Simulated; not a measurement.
## Single-point calculation of LaZn$_{2}$

System: LaZn$_{2}$ (Imma, 6 atoms in the cell).
Method: DFT PBEsol, scalar-relativistic, plane waves, PAW, no spin polarisation.

The structure derives from an entry of the Crystallography Open Database. Figures and captions count atoms from 1; the log counts them from 0 in places.

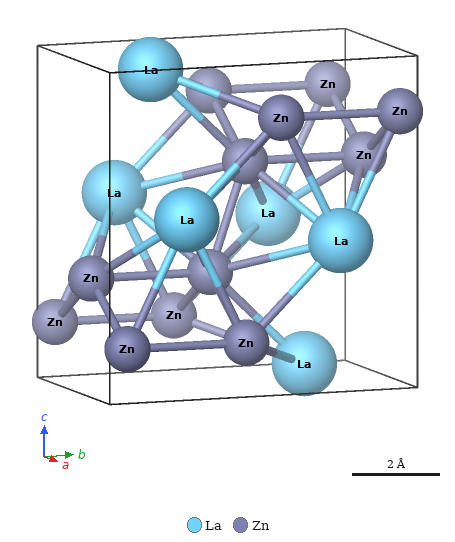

Fig. 1: The input geometry (ball-and-stick view of the cell 2 times as large as that of the calculation, set on its symmetry axes, seen slightly off an axis). An atom can appear more than once, as a periodic image.

**Input file**
```yaml
crystal:
  lattice:
    - [-2.3462692, 3.82014966, 3.88737225]
    - [2.3462692, -3.82014966, 3.88737225]
    - [2.3462692, 3.82014966, -3.88737225]
  atoms:
    - { symbol: La, position: [0.794, 0.544, 0.25] }
    - { symbol: La, position: [0.206, 0.456, 0.75] }
    - { symbol: Zn, position: [0.221, 0.164, 0.057] }
    - { symbol: Zn, position: [0.607, 0.164, 0.443] }
    - { symbol: Zn, position: [0.779, 0.836, 0.943] }
    - { symbol: Zn, position: [0.393, 0.836, 0.557] }
basis:
  ecutwfc: 420
kpoints:
  mp_grid: { grid: [4, 4, 4] }
hamiltonian:
  xc: pbesol
scf:
  occupations: { method: gaussian, width: 0.1 }
output:
  forces: true
  stress: true
  eigenvalues: true
```

Command:
```bash
dft run input.yaml --threads 8 --pin off --max-ram 14336MiB --backend cpu --events-out ev --progress --plain --runs-dir out
```

**Output**
```
Engine: dft, aarch64-unknown-linux-gnu
Pseudopotentials: kind: paw
Pseudopotential: La, paw, valence charge 11, recommended cutoff 420 eV (normal), La.paw
Pseudopotential: Zn, paw, valence charge 12, recommended cutoff 420 eV (normal), Zn.paw
Functional definition: PBEsol
  exchange = pbesol_x
  correlation = pbesol_c
Crystal: 6 atoms, lattice volume = 139.372 Å³
Basis set: ecut = 420 eV, 2691 PW (Γ), exchange–correlation on 80×80×80 points (8 copies of the dense FFT grid, shifted against one another)
Bands: 42, of which v1, the nominal top of the filled ones, is band 35 counted from 1 (34 counted from 0)
Symmetry: 8 space group operations
Space group: Imma (ITA 74), of the structure as read, at distance tolerance 5.2e-5 Å
k-points: 18 of 64
Non-local potential: La, projectors of the file, l = 0: 3, l = 1: 2, l = 2: 2, l = 3: 3
Non-local potential: Zn, projectors of the file, l = 0: 2, l = 1: 2, l = 2: 3, l = 3: 1
PAW form: soft (Blöchl's): semilocal exchange-correlation on the pseudo side does not see the compensation charge
PAW frozen core: La, regenerated for the run's functional, and the local potential with it (the file was generated under x = pbe(κ = 0.804, μ = 0.2195149727645171), c = pbe(β = 0.06672455060314922))
PAW frozen core: Zn, regenerated for the run's functional, and the local potential with it (the file was generated under x = pbe(κ = 0.804, μ = 0.2195149727645171), c = pbe(β = 0.06672455060314922))
PAW one-centre angular grid: La, 590 points (default); XC on 64 Gauss nodes
PAW one-centre angular grid: Zn, 590 points (default); XC on 64 Gauss nodes
Initial density: superposition of atomic densities (neutral atoms: chi_scale 0, normalization atom), corrected by the library's trained network
Initial wavefunctions: pseudopotential atomic-orbital guess
Functional: x = pbesol(κ = 0.804, μ = 0.12345679012345678), c = pbesol(β = 0.046)
SCF iter   1: F=—  HF=-25448.055264 eV  |F-HF|=—  |Δ(HF+E_count)|=         —  Δρ=3.67e-3  dr2=2.94e-2  ethr=1.77e-3  ⟨swp⟩=9.7  Hψ=4570  notcnv=0
preconditioner: auto → Kerker (q_TF=auto, 2.432 Å⁻¹)  [metal: Δε(μ)=0.070 eV  Ē_g=8.841 eV  σ=0.100 eV  W_gap=0.35  n_scr=36 (ndim 8)  ℏωp=25.6 eV  f_vac=0.000  D(μ)=5.02/eV (n_scr^D=36)]
SCF iter   2: F=—  HF=-25448.051085 eV  |F-HF|=—  |Δ(HF+E_count)|=   4.18e-3  Δρ=1.89e-3  dr2=1.21e-2  ethr=4.21e-5  ⟨swp⟩=2.1  Hψ=1329  notcnv=0
SCF iter   3: F=—  HF=-25448.049534 eV  |F-HF|=—  |Δ(HF+E_count)|=   1.55e-3  Δρ=1.50e-3  dr2=4.28e-3  ethr=1.72e-5  ⟨swp⟩=2.0  Hψ=1159  notcnv=0
SCF iter   4: F=—  HF=-25448.048299 eV  |F-HF|=—  |Δ(HF+E_count)|=   1.23e-3  Δρ=3.29e-4  dr2=1.25e-4  ethr=6.12e-6  ⟨swp⟩=2.0  Hψ=1242  notcnv=0
SCF iter   5: F=—  HF=-25448.048291 eV  |F-HF|=—  |Δ(HF+E_count)|=   8.03e-6  Δρ=6.52e-5  dr2=8.44e-6  ethr=1.78e-7  ⟨swp⟩=2.2  Hψ=1361  notcnv=0
SCF iter   6: F=—  HF=-25448.048288 eV  |F-HF|=—  |Δ(HF+E_count)|=   2.78e-6  Δρ=3.04e-5  dr2=1.36e-6  ethr=1.21e-8  ⟨swp⟩=2.1  Hψ=1327  notcnv=0  defer=2
SCF iter   7: F=—  HF=-25448.048289 eV  |F-HF|=—  |Δ(HF+E_count)|=   1.44e-7  Δρ=9.28e-6  dr2=1.04e-7  ethr=1.94e-9  ⟨swp⟩=2.0  Hψ=1339  notcnv=0  defer=2
SCF iter   8: F=-25448.048289 eV  HF=-25448.048289 eV  |F-HF|=2.01e-9  |Δ(HF+E_count)|=   1.13e-8  Δρ=2.29e-6  dr2=7.58e-9  ethr=1.43e-10  ⟨swp⟩=12.9  Hψ=3691  notcnv=0
SCF 1 converged in 8 iterations: F = -25448.048289 eV  dr2 = 7.58e-9
  greatest PAW one-centre occupation: 0.980 electrons in one spin orbital (limit 2), on the Zn atom at site 4 (counted from 0), in its partial waves of l = 2
```

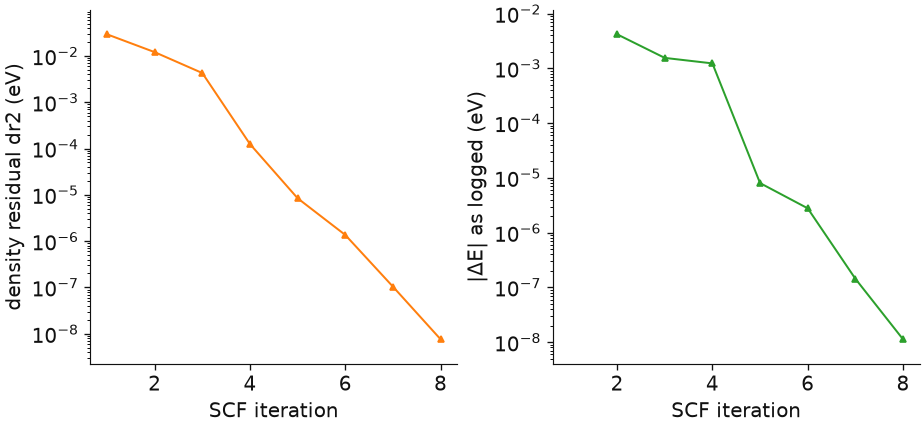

Fig. 2: Convergence of the self-consistent field: density residual dr2 and size of the energy change against the SCF iteration. The residual falls at every step.

```
SCF converged after 8 iterations
Free energy (F): -25448.048289 eV
Harris-Foulkes:  -25448.048289 eV  (|F-HF|=2.01e-9)
Internal energy: -25448.021356 eV  (E = F + TS)
E sigma→0 (E₀):  -25448.034822 eV
Entropy (-TS):   -0.026932 eV (-4.489 meV/atom)
Fermi energy:    10.199095 eV
--- Per-component energies (eV) ---
  E_band       = 74.282055
  E_kinetic    = 905.411698
  E_local      = -7806.328925  (includes V_loc(G=0)·N_el)
  E_nonlocal   = 2635.605287
  E_hartree    = 3265.249426
  E_xc         = -820.139723
  E_vxc        = -505.030794  (∫ρ·V_xc dr)
  E_paw        = -17803.768218  (= ΣΔE_a)
  E_vpaw       = -1685.866613  (= ΣTr[D̂ρ^β])
  E_aug_tail   = -0.001428  (compensation charges beyond the density's cutoff)
  E_ewald      = -5827.577911
  E_core_change = 3.528439  (= ΣΔE_core)
  E_smearing   = -0.026932  (= −TS)
  E_closure    = 0.000000  (closes the sum)
  Σ components = -25448.048289   (vs F -25448.048289, Δ=0.00e0)
--- Forces (eV/Å), atoms counted from 1 ---
  atom   1  La     0.00000000     0.00000000    -0.36354169
  atom   2  La     0.00000000     0.00000000     0.36354169
  atom   3  Zn     0.00000000     0.14801695     0.04486791
  atom   4  Zn     0.00000000    -0.14801695     0.04486791
  atom   5  Zn     0.00000000    -0.14801695    -0.04486791
  atom   6  Zn     0.00000000     0.14801695    -0.04486791
  max |Σ_I F_I| component: 1.39e-17 eV/Å
--- Stress (GPa, compression-positive) ---
       -4.985531       0.000000       0.000000
        0.000000      -4.638637       0.000000
        0.000000       0.000000      -5.109604
  P = ⅓ Tr σ = -4.9113 GPa (-49.113 kbar)
--- Band table (eV; the first three rows and the last of 18) ---
  k-point 0: bands = ["-22.5751", "-22.4949", "-6.5028", "-6.4473", "-6.2194", "-6.1799", "-6.1546", "-5.9991", "2.8701", "3.0413", "3.0779", "3.1092", "3.1282", "3.1332", "3.1553", "3.1848", "3.2177", "3.2643", "3.3172", "3.3259", "3.3632", "3.3887", "3.3914", "3.4416", "3.4653", "3.5112", "3.6156", "3.6370", "3.6528", "5.9105", "7.9235", "8.7713", "9.0401", "9.2855", "9.3508", "9.8168", "10.7218", "11.0762", "11.8732", "11.8978", "11.9016", "11.9097"]
  k-point 1: bands = ["-22.5610", "-22.5045", "-6.4421", "-6.4361", "-6.3218", "-6.2088", "-6.1506", "-6.0697", "2.9871", "2.9957", "3.0678", "3.0947", "3.1122", "3.1127", "3.1350", "3.2180", "3.2402", "3.2822", "3.3190", "3.3428", "3.4227", "3.4585", "3.4796", "3.5070", "3.5119", "3.5652", "3.6270", "3.7163", "3.8681", "6.1964", "6.5225", "8.0685", "9.5930", "9.7025", "9.8716", "10.0957", "10.6710", "11.2991", "11.4725", "11.7398", "11.9187", "11.9365"]
  k-point 2: bands = ["-22.5305", "-22.5305", "-6.4309", "-6.4309", "-6.2756", "-6.2756", "-6.1685", "-6.1685", "2.9653", "2.9653", "3.0699", "3.0699", "3.0912", "3.0912", "3.1592", "3.1592", "3.2991", "3.2991", "3.3090", "3.3090", "3.4269", "3.4269", "3.5274", "3.5274", "3.5501", "3.5501", "3.7028", "3.7028", "5.3612", "5.3612", "7.1103", "7.1103", "9.1302", "9.1302", "10.1768", "10.1768", "10.6444", "10.6445", "11.8155", "11.8155", "11.9270", "11.9270"]
  k-point 17: bands = ["-22.5389", "-22.5297", "-6.6036", "-6.5395", "-6.2908", "-6.1322", "-6.0819", "-5.9403", "2.9826", "3.0319", "3.0459", "3.0852", "3.0917", "3.1378", "3.1532", "3.2074", "3.2092", "3.2171", "3.2887", "3.3308", "3.4179", "3.4489", "3.4732", "3.4773", "3.5253", "3.5696", "3.6188", "3.6198", "5.2230", "5.6860", "5.7960", "7.8082", "9.7889", "10.0298", "11.0801", "11.0843", "11.2568", "11.2990", "11.4508", "11.4616", "11.5758", "11.7351"]
```

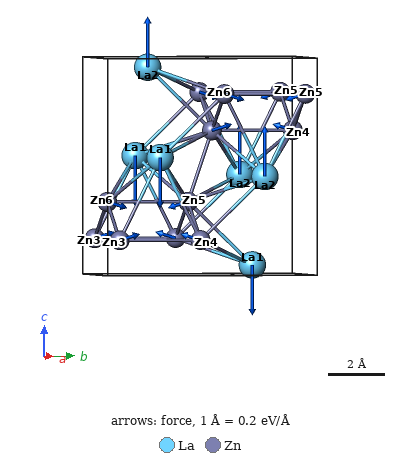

Fig. 3: Forces on the atoms as blue arrows (ball-and-stick view of the cell 2 times as large as that of the calculation, set on its symmetry axes, seen at an oblique angle; atoms are numbered from 1 in the order of the input). The largest act on La1, La2 (0.36 eV/Å); all 4 Zn atoms (0.15 eV/Å). The geometry is not a stationary point of this energy.

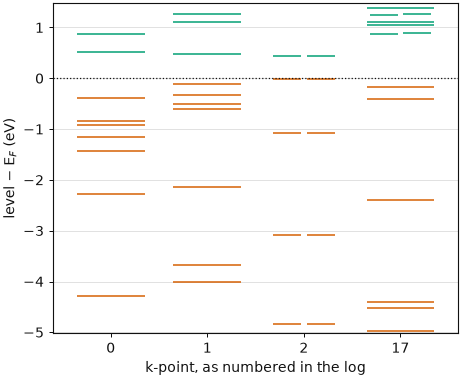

Fig. 4: Kohn–Sham levels near the Fermi level (dotted) at the few k-points that the log prints; levels within 0.02 eV of each other stand side by side. The system is metallic on the full mesh.

**Summary**

```tsv
quantity	value
outcome	converged
space group (tolerance 0.01 Å)	Imma (74)
electrons treated	70
free energy	−25448.0483 eV
Fermi energy	10.199 eV
gap on the k-point mesh	none (metallic)
pressure	−4.91 GPa
largest force (length of the vector)	0.364 eV/Å
hardware	8 threads of Arm Neoverse V2, 24 GiB of memory available, shared host
wall time	2 s (CPU time 9.1 s)
peak memory	0.65 GiB
```
